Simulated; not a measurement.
# Formation energy of H_i in SrAl₂S₄

An H interstitial, placed behind an S atom, on its antibonding side (H_i) in SrAl₂S₄ (Cccm), in a supercell of 56 atoms. The total energies were computed with PBEsol. Formation energies are given with chemical potentials of the pure elements. Each straight piece belongs to one charge state, whose charge is the slope; dots mark the transition levels.

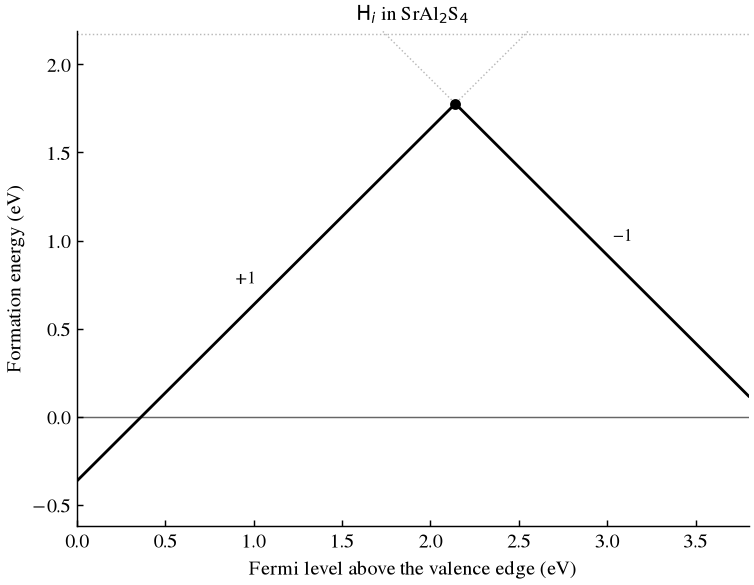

## Read from the plot

1. Which charge state is the lowest with the Fermi level 0.8 eV above the valence edge, and what does the defect cost there?
2. Where is the level ε(+1/−1)?

## Answers

1. +1, at 0.44 eV.
2. 2.14 eV above the valence edge, which is 1.66 eV below the conduction edge.

Where a line runs below zero the crystal would take up the defect until the Fermi level has moved. Charge states from +1 to −1 were run. Only this site was run; in some charge states another one may be lower. The corrections for finite cell size reach 0.25 eV. The gap of 3.80 eV is that of PBEsol, which is as a rule too small; with a hybrid functional levels can move by an eV or more too. H is taken from the pure element. If one of its compounds is more stable under these conditions, the defect costs more, by the same amount in every charge state. The host's structure is taken as given; whether SrAl₂S₄ has it at room conditions isn't tested.

Wall times in the study that this comes from, which may hold more runs than are used here, all on 4 threads of Arm Neoverse V2, shared host:

| run | level | formula | atoms | charge | k-mesh | cutoff | wall time |
| --- | --- | --- | --- | --- | --- | --- | --- |
| cell relaxation | PBEsol | SrAl2S4 | 14 | 0 | 6×6×3 | 420 eV | 31 s |
| DFPT phonons | PBEsol | SrAl2S4 | 14 | 0 | 5×5×3 | 420 eV | 6 min |
| relaxation of atoms | PBEsol | Sr8Al16HS32 | 57 | -1 | 1×1×1 | 420 eV | 54 s |
| relaxation of atoms | PBEsol, spin-polarised | Sr8Al16HS32 | 57 | 0 | 1×1×1 | 420 eV | 1.8 min |
| relaxation of atoms | PBEsol | Sr8Al16HS32 | 57 | +1 | 1×1×1 | 420 eV | 78 s |
| relaxation of atoms and bands | PBEsol | SrAl2S4 | 28 | 0 | 1×1×2 | 420 eV | 5.1 min |
| SCF, from a saved state | PBEsol | Sr8Al16HS32 | 57 | -1 | 2×2×2 | 420 eV | 77 s |
| SCF and fields at the nuclei, from a saved state | PBEsol, spin-polarised | Sr8Al16HS32 | 57 | 0 | 2×2×2 | 420 eV | 2.6 min |
| SCF, from a saved state | PBEsol | Sr8Al16HS32 | 57 | +1 | 2×2×2 | 420 eV | 79 s |
| SCF and bands | PBEsol | SrAl2S4 | 28 | 0 | 2×2×4 | 420 eV | 9.4 min |
| place-levels (post-processing) | PBEsol | Sr8Al16HS32 | 57 | 0 | – | – | 0.17 s |

Each time is that of one step. Some steps read the files of earlier runs, which need not all be listed here.
